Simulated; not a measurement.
## Single-point calculation of CuO (part 1 of 2)

System: CuO (slab, 12 atoms in the cell).
Method: DFT, PBE, plane waves, PAW, no spin polarisation.

The structure derives from an entry of the Crystallography Open Database. Some settings of this run were made unusual or wrong on purpose.

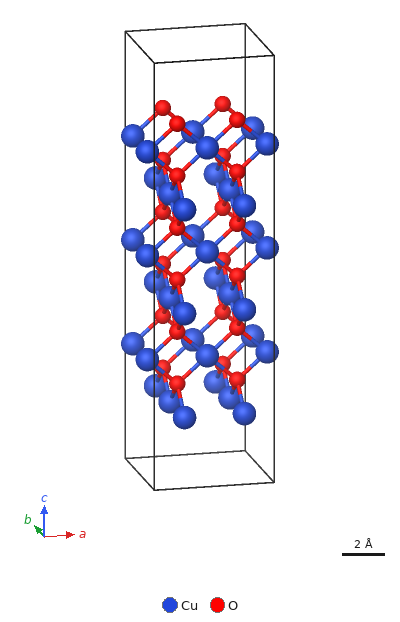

**Figure 1.** The structure (ball-and-stick view of the 2 × 2 repeat of the cell, with the vacuum cut short, seen slightly off an axis). An atom can appear more than once, as a periodic image.

### Input
```yaml
crystal:
  lattice:
    - [2.9486966771, 0.0, 0.0]
    - [0.0129800001, 2.9486681083, 0.0]
    - [0.0, 0.0, 29.1661631389]
  atoms:
    - { symbol: Cu, position: [0.5057739905, 0.0057739905, 0.2571472965] }
    - { symbol: O, position: [0.5057974922, 0.5057743909, 0.3013023335] }
    - { symbol: Cu, position: [0.0057978926, 0.5057978926, 0.3454573705] }
    - { symbol: O, position: [0.505798293, 0.5058213943, 0.3896124075] }
    - { symbol: Cu, position: [0.5058217947, 0.0058217947, 0.4337674445] }
    - { symbol: O, position: [0.5058452964, 0.5058221951, 0.4779224815] }
    - { symbol: Cu, position: [0.0058456968, 0.5058456968, 0.5220775185] }
    - { symbol: O, position: [0.5058460972, 0.5058691985, 0.5662325555] }
    - { symbol: Cu, position: [0.5058695989, 0.0058695989, 0.6103875925] }
    - { symbol: O, position: [0.5058931006, 0.5058699993, 0.6545426295] }
    - { symbol: Cu, position: [0.005893501, 0.505893501, 0.6986976665] }
    - { symbol: O, position: [0.5058939014, 0.5059170027, 0.7428527035] }
basis:
  ecutwfc: "120 eV"
kpoints:
  mp_grid: { grid: [12, 12, 1] }
hamiltonian:
  xc: pbe
scf:
  occupations: { method: gaussian, width: 0.1 }
  max_iter: 80
output:
  forces: true
  eigenvalues: true
  stress: true
efield:
  axis: 3
  dipole_correction: true
  ramp_width: 0.04
```

Hardware: 2 threads of Arm Neoverse V1, 24 GiB of memory available, shared host.

Command:
```bash
dft run input.yaml --threads 2 --pin off --max-ram 5120MiB --backend cpu --events-out ev --progress --plain --runs-dir out
```

### Output
```
Warning: basis.ecutwfc = 120 eV is below the records' recommended 420 eV, and the density's cutoff is lower with it unless basis.ecutrho_ratio is high enough to keep the records' density cutoff: compare with a run at a higher cutoff
Engine: dft, aarch64-unknown-linux-gnu
Pseudopotentials: kind: paw
Pseudopotential: Cu, paw, valence charge 19, recommended cutoff 420 eV (normal), Cu.paw
Pseudopotential: O, paw, valence charge 6, recommended cutoff 420 eV (normal), O.paw
Functional definition: PBE
  parameter kappa = 0.804
  parameter beta = 0.06672455060314922
  exchange = pbe_x(kappa = kappa, mu = beta*pi^2/3)
  correlation = pbe_c(beta = beta)
Crystal: 12 atoms, lattice volume = 253.592 Å³
Basis set: ecut = 120 eV, 769 PW (Γ), exchange–correlation on 24×24×216 points (8 copies of the dense FFT grid, shifted against one another)
Bands: 90, of which v1, the nominal top of the filled ones, is band 75 counted from 1 (74 counted from 0)
Symmetry: 1 space group operations
Space group: P1 (ITA 1), of the structure as read, at distance tolerance 6.3e-5 Å
k-points: 74 of 144 (time reversal used)
Non-local potential: Cu, projectors of the file, l = 0: 3, l = 1: 2, l = 2: 3, l = 3: 1
Non-local potential: O, projectors of the file, l = 0: 2, l = 1: 2, l = 2: 1
PAW form: soft (Blöchl's): semilocal exchange-correlation on the pseudo side does not see the compensation charge
PAW one-centre angular grid: Cu, 590 points (default); XC on 64 Gauss nodes
PAW one-centre angular grid: O, 110 points (default); XC on 64 Gauss nodes
Initial density: superposition of atomic densities (neutral atoms: chi_scale 0, normalization atom), corrected by the library's trained network
Initial wavefunctions: pseudopotential atomic-orbital guess
Functional: x = pbe(κ = 0.804, μ = 0.2195149727645171), c = pbe(β = 0.06672455060314922)
SCF iter   1: F=—  HF=-42045.304489 eV  |F-HF|=—  |Δ(HF+E_count)|=         —  Δρ=9.71e-1  dr2=1.31e3  ethr=1.77e-3  p=-0.185 e·Å  D=-1.32e-1 V/Å  ΔV_dip=3.84 eV  dr2_dipole=4.10e1  V_vac-E_F(+/−)=1.85/-1.98 eV  ⟨swp⟩=8.0  Hψ=30439  notcnv=0  defer=21
efield: sawtooth ramp at fractional position 0.9800 (placed from the atoms, in the widest stretch of the axis that holds none; the zero of the levels goes with the place), width 0.0400; the density the first Hamiltonian is built on has a dipole p = -0.185 e·Å; the dipole correction subtracts the counter field D = -1.32e-1 V/Å, which shifts the + side's vacuum level by +3.84 eV against the − side's; the planar-averaged density in the ramp window peaks in size at 1.2e-3 e/Å³
preconditioner: auto → LDOS  [metal: Δε(μ)=0.011 eV  Ē_g=8.481 eV  σ=0.100 eV  W_gap=0.06  n_scr=74 (ndim 8)  ℏωp=23.5 eV  f_vac=0.421  D(μ)=9.40/eV (n_scr^D=76)  β→1.0]
SCF iter   2: F=—  HF=-41490.777570 eV  |F-HF|=—  |Δ(HF+E_count)|=    5.55e2  Δρ=4.15e-1  dr2=1.26e3  ethr=1.77e-3  p=-0.161 e·Å  D=-1.15e-1 V/Å  ΔV_dip=3.34 eV  dr2_dipole=2.42e2  V_vac-E_F(+/−)=-0.80/-4.16 eV  ⟨swp⟩=4.9  Hψ=29550  notcnv=0  defer=438
SCF iter   3: F=—  HF=-41427.634785 eV  |F-HF|=—  |Δ(HF+E_count)|=    6.31e1  Δρ=2.10e-1  dr2=7.47e2  ethr=1.77e-3  p=-0.205 e·Å  D=-1.46e-1 V/Å  ΔV_dip=4.26 eV  dr2_dipole=5.04e2  V_vac-E_F(+/−)=2.99/-1.31 eV  ⟨swp⟩=5.0  Hψ=16857  notcnv=0  defer=447
SCF iter   4: F=—  HF=-41420.713250 eV  |F-HF|=—  |Δ(HF+E_count)|=    6.92e0  Δρ=1.69e-1  dr2=8.33e2  ethr=1.77e-3  p=-0.249 e·Å  D=-1.78e-1 V/Å  ΔV_dip=5.18 eV  dr2_dipole=2.84e2  V_vac-E_F(+/−)=9.71/5.27 eV  ⟨swp⟩=6.1  Hψ=20402  notcnv=0  defer=687
SCF iter   5: F=—  HF=-41392.383734 eV  |F-HF|=—  |Δ(HF+E_count)|=    2.83e1  Δρ=1.16e-1  dr2=2.49e2  ethr=1.77e-3  p=0.290 e·Å  D=2.07e-1 V/Å  ΔV_dip=-6.04 eV  dr2_dipole=8.12e1  V_vac-E_F(+/−)=13.88/20.30 eV  ⟨swp⟩=6.6  Hψ=17061  notcnv=0  defer=528
SCF iter   6: F=—  HF=-41369.417015 eV  |F-HF|=—  |Δ(HF+E_count)|=    2.30e1  Δρ=4.68e-2  dr2=5.58e1  ethr=1.77e-3  p=0.614 e·Å  D=4.38e-1 V/Å  ΔV_dip=-12.77 eV  dr2_dipole=5.21e1  V_vac-E_F(+/−)=17.61/30.50 eV  ⟨swp⟩=5.5  Hψ=14949  notcnv=0  defer=475
SCF iter   7: F=—  HF=-41366.964192 eV  |F-HF|=—  |Δ(HF+E_count)|=    2.45e0  Δρ=4.07e-2  dr2=1.75e1  ethr=1.77e-3  p=0.458 e·Å  D=3.27e-1 V/Å  ΔV_dip=-9.54 eV  dr2_dipole=1.73e0  V_vac-E_F(+/−)=17.40/27.00 eV  ⟨swp⟩=3.9  Hψ=11241  notcnv=0  defer=468
SCF iter   8: F=—  HF=-41373.249266 eV  |F-HF|=—  |Δ(HF+E_count)|=    6.29e0  Δρ=6.83e-2  dr2=1.61e2  ethr=1.77e-3  p=0.196 e·Å  D=1.40e-1 V/Å  ΔV_dip=-4.09 eV  dr2_dipole=8.79e1  V_vac-E_F(+/−)=16.26/20.50 eV  ⟨swp⟩=4.6  Hψ=13557  notcnv=0  defer=501  recentre
SCF iter   9: F=—  HF=-41369.744435 eV  |F-HF|=—  |Δ(HF+E_count)|=    3.50e0  Δρ=4.89e-2  dr2=1.16e2  ethr=1.77e-3  p=0.298 e·Å  D=2.13e-1 V/Å  ΔV_dip=-6.20 eV  dr2_dipole=8.81e1  V_vac-E_F(+/−)=14.93/21.23 eV  ⟨swp⟩=3.1  Hψ=12350  notcnv=0  defer=485
SCF iter  10: F=—  HF=-41370.087945 eV  |F-HF|=—  |Δ(HF+E_count)|=   3.44e-1  Δρ=5.20e-2  dr2=1.15e2  ethr=1.77e-3  p=0.175 e·Å  D=1.25e-1 V/Å  ΔV_dip=-3.65 eV  dr2_dipole=7.49e1  V_vac-E_F(+/−)=14.81/18.56 eV  ⟨swp⟩=2.5  Hψ=8483  notcnv=0  defer=453
SCF iter  11: F=—  HF=-41367.600496 eV  |F-HF|=—  |Δ(HF+E_count)|=    2.49e0  Δρ=4.81e-2  dr2=9.30e1  ethr=1.77e-3  p=0.051 e·Å  D=3.61e-2 V/Å  ΔV_dip=-1.05 eV  dr2_dipole=6.35e1  V_vac-E_F(+/−)=16.16/17.30 eV  ⟨swp⟩=3.3  Hψ=8041  notcnv=0  defer=464
SCF iter  12: F=—  HF=-41369.099824 eV  |F-HF|=—  |Δ(HF+E_count)|=    1.50e0  Δρ=5.44e-2  dr2=1.15e2  ethr=1.77e-3  p=0.042 e·Å  D=3.00e-2 V/Å  ΔV_dip=-0.87 eV  dr2_dipole=7.70e1  V_vac-E_F(+/−)=15.89/16.87 eV  ⟨swp⟩=1.9  Hψ=7845  notcnv=0  defer=462
SCF iter  13: F=—  HF=-41373.726717 eV  |F-HF|=—  |Δ(HF+E_count)|=    4.63e0  Δρ=6.31e-2  dr2=1.44e2  ethr=1.77e-3  p=0.117 e·Å  D=8.38e-2 V/Å  ΔV_dip=-2.44 eV  dr2_dipole=8.94e1  V_vac-E_F(+/−)=13.86/16.42 eV  ⟨swp⟩=3.6  Hψ=9810  notcnv=0  defer=458
SCF iter  14: F=—  HF=-41368.436339 eV  |F-HF|=—  |Δ(HF+E_count)|=    5.29e0  Δρ=5.30e-2  dr2=1.09e2  ethr=1.77e-3  p=0.039 e·Å  D=2.78e-2 V/Å  ΔV_dip=-0.81 eV  dr2_dipole=7.26e1  V_vac-E_F(+/−)=15.78/16.67 eV  ⟨swp⟩=2.9  Hψ=9249  notcnv=0  defer=451
SCF iter  15: F=—  HF=-41365.888253 eV  |F-HF|=—  |Δ(HF+E_count)|=    2.55e0  Δρ=3.64e-2  dr2=4.41e1  ethr=1.77e-3  p=-0.141 e·Å  D=-1.01e-1 V/Å  ΔV_dip=2.94 eV  dr2_dipole=2.79e1  V_vac-E_F(+/−)=18.36/15.55 eV  ⟨swp⟩=2.4  Hψ=8231  notcnv=0  defer=453
SCF iter  16: F=—  HF=-41365.822106 eV  |F-HF|=—  |Δ(HF+E_count)|=   6.61e-2  Δρ=4.26e-2  dr2=6.74e1  ethr=1.77e-3  p=-0.177 e·Å  D=-1.26e-1 V/Å  ΔV_dip=3.68 eV  dr2_dipole=3.76e1  V_vac-E_F(+/−)=19.24/15.68 eV  ⟨swp⟩=2.9  Hψ=8506  notcnv=0  defer=416
SCF iter  17: F=—  HF=-41365.506112 eV  |F-HF|=—  |Δ(HF+E_count)|=   3.16e-1  Δρ=2.54e-2  dr2=2.14e1  ethr=1.77e-3  p=-0.126 e·Å  D=-8.97e-2 V/Å  ΔV_dip=2.62 eV  dr2_dipole=1.36e1  V_vac-E_F(+/−)=18.59/16.09 eV  ⟨swp⟩=2.3  Hψ=7297  notcnv=0  defer=416
SCF iter  18: F=—  HF=-41365.357450 eV  |F-HF|=—  |Δ(HF+E_count)|=   1.49e-1  Δρ=1.41e-2  dr2=7.12e0  ethr=1.77e-3  p=-0.131 e·Å  D=-9.31e-2 V/Å  ΔV_dip=2.72 eV  dr2_dipole=4.56e0  V_vac-E_F(+/−)=18.79/16.20 eV  ⟨swp⟩=1.4  Hψ=7398  notcnv=0  defer=411
SCF iter  19: F=—  HF=-41365.327083 eV  |F-HF|=—  |Δ(HF+E_count)|=   3.04e-2  Δρ=9.78e-3  dr2=3.47e0  ethr=1.77e-3  p=-0.123 e·Å  D=-8.79e-2 V/Å  ΔV_dip=2.56 eV  dr2_dipole=2.21e0  V_vac-E_F(+/−)=18.87/16.42 eV  ⟨swp⟩=1.7  Hψ=6816  notcnv=0  defer=411
SCF iter  20: F=—  HF=-41365.309773 eV  |F-HF|=—  |Δ(HF+E_count)|=   1.73e-2  Δρ=5.32e-3  dr2=9.48e-1  ethr=1.77e-3  p=-0.129 e·Å  D=-9.20e-2 V/Å  ΔV_dip=2.68 eV  dr2_dipole=5.54e-1  V_vac-E_F(+/−)=18.97/16.41 eV  ⟨swp⟩=1.7  Hψ=6637  notcnv=0  defer=411
SCF iter  21: F=—  HF=-41365.302016 eV  |F-HF|=—  |Δ(HF+E_count)|=   7.76e-3  Δρ=1.02e-3  dr2=3.99e-2  ethr=6.32e-4  p=-0.124 e·Å  D=-8.82e-2 V/Å  ΔV_dip=2.57 eV  dr2_dipole=2.59e-2  V_vac-E_F(+/−)=18.93/16.47 eV  ⟨swp⟩=1.9  Hψ=7762  notcnv=0  defer=413
SCF iter  22: F=—  HF=-41365.301484 eV  |F-HF|=—  |Δ(HF+E_count)|=   5.32e-4  Δρ=9.48e-4  dr2=3.96e-2  ethr=2.66e-5  p=-0.123 e·Å  D=-8.76e-2 V/Å  ΔV_dip=2.56 eV  dr2_dipole=2.53e-2  V_vac-E_F(+/−)=18.91/16.48 eV  ⟨swp⟩=2.0  Hψ=7060  notcnv=0  defer=413
SCF iter  23: F=—  HF=-41365.301519 eV  |F-HF|=—  |Δ(HF+E_count)|=   3.46e-5  Δρ=1.02e-3  dr2=4.27e-2  ethr=2.64e-5  p=-0.123 e·Å  D=-8.75e-2 V/Å  ΔV_dip=2.55 eV  dr2_dipole=2.61e-2  V_vac-E_F(+/−)=18.90/16.47 eV  ⟨swp⟩=1.5  Hψ=6421  notcnv=0  defer=413
SCF iter  24: F=—  HF=-41365.301249 eV  |F-HF|=—  |Δ(HF+E_count)|=   2.70e-4  Δρ=9.24e-5  dr2=2.55e-4  ethr=2.64e-5  p=-0.123 e·Å  D=-8.78e-2 V/Å  ΔV_dip=2.56 eV  dr2_dipole=1.62e-4  V_vac-E_F(+/−)=18.90/16.46 eV  ⟨swp⟩=1.6  Hψ=6470  notcnv=0  defer=413
SCF iter  25: F=—  HF=-41365.301211 eV  |F-HF|=—  |Δ(HF+E_count)|=   3.83e-5  Δρ=4.33e-5  dr2=3.85e-5  ethr=1.70e-7  p=-0.123 e·Å  D=-8.79e-2 V/Å  ΔV_dip=2.56 eV  dr2_dipole=2.47e-5  V_vac-E_F(+/−)=18.90/16.46 eV  ⟨swp⟩=2.2  Hψ=7869  notcnv=0  defer=413
SCF iter  26: F=—  HF=-41365.294392 eV  |F-HF|=—  |Δ(HF+E_count)|=   6.82e-3  Δρ=8.38e-5  dr2=6.34e-5  ethr=2.56e-8  p=-0.123 e·Å  D=-8.78e-2 V/Å  ΔV_dip=2.56 eV  dr2_dipole=1.93e-5  V_vac-E_F(+/−)=18.90/16.46 eV  ⟨swp⟩=3.0  Hψ=13952  notcnv=0  defer=413
SCF iter  27: F=—  HF=-41365.294390 eV  |F-HF|=—  |Δ(HF+E_count)|=   1.60e-6  Δρ=3.13e-5  dr2=9.63e-6  ethr=2.56e-8  p=-0.123 e·Å  D=-8.77e-2 V/Å  ΔV_dip=2.56 eV  dr2_dipole=2.60e-6  V_vac-E_F(+/−)=18.90/16.46 eV  ⟨swp⟩=1.4  Hψ=6371  notcnv=0  defer=413
SCF iter  28: F=—  HF=-41365.294390 eV  |F-HF|=—  |Δ(HF+E_count)|=   2.60e-7  Δρ=2.80e-5  dr2=5.54e-6  ethr=6.42e-9  p=-0.123 e·Å  D=-8.77e-2 V/Å  ΔV_dip=2.56 eV  dr2_dipole=9.17e-7  V_vac-E_F(+/−)=18.90/16.46 eV  ⟨swp⟩=1.8  Hψ=7530  notcnv=0  defer=413
SCF iter  29: F=—  HF=-41365.294390 eV  |F-HF|=—  |Δ(HF+E_count)|=   1.08e-7  Δρ=1.79e-5  dr2=2.12e-6  ethr=3.69e-9  p=-0.123 e·Å  D=-8.77e-2 V/Å  ΔV_dip=2.56 eV  dr2_dipole=2.78e-7  V_vac-E_F(+/−)=18.90/16.46 eV  ⟨swp⟩=1.6  Hψ=6741  notcnv=0  defer=413
SCF iter  30: F=-41365.294390 eV  HF=-41365.294390 eV  |F-HF|=9.33e-8  |Δ(HF+E_count)|=   8.12e-8  Δρ=3.86e-6  dr2=9.25e-8  ethr=6.67e-11  p=-0.123 e·Å  D=-8.77e-2 V/Å  ΔV_dip=2.56 eV  dr2_dipole=1.08e-8  V_vac-E_F(+/−)=18.90/16.46 eV  ⟨swp⟩=17.8  Hψ=41677  notcnv=0
WARN: efield: at this solve's end the planar-averaged density reaches 3.11e-3 e/Å³ inside the ramp window [0.9457, 0.0543] (bound 1e-5 e/Å³); by the running means of the window's planes the mean density over a ramp is at most 2.89e-3 e/Å³, which is held to the bound (the quickstart, § The vacuum guard, A window that rings); the window's nearer edge stands 5.92 Å from this solve's nearest atom along the axis. Its work functions, free energy, forces, stress, dipole, levels and responses can be off, and this figure does not tell by how much. The cell may have no vacuum along `efield.axis`. A short vacuum, a low `basis.ecutwfc` or `basis.ecutrho_ratio` and negative occupations (`scf.occupations.method`) can put density there. See the manual's quickstart, § The vacuum guard
SCF 1 converged in 30 iterations: F = -41365.294390 eV  dr2 = 9.25e-8
  greatest PAW one-centre occupation: 1.354 electrons in one spin orbital (limit 2), on the Cu atom at site 10 (counted from 0), in its partial waves of l = 1
```

Timing: the run behind this (12 atoms in its input) took 59 s of wall time on 2 threads of Arm Neoverse V1. The machine was shared with other jobs. The program was a development build.
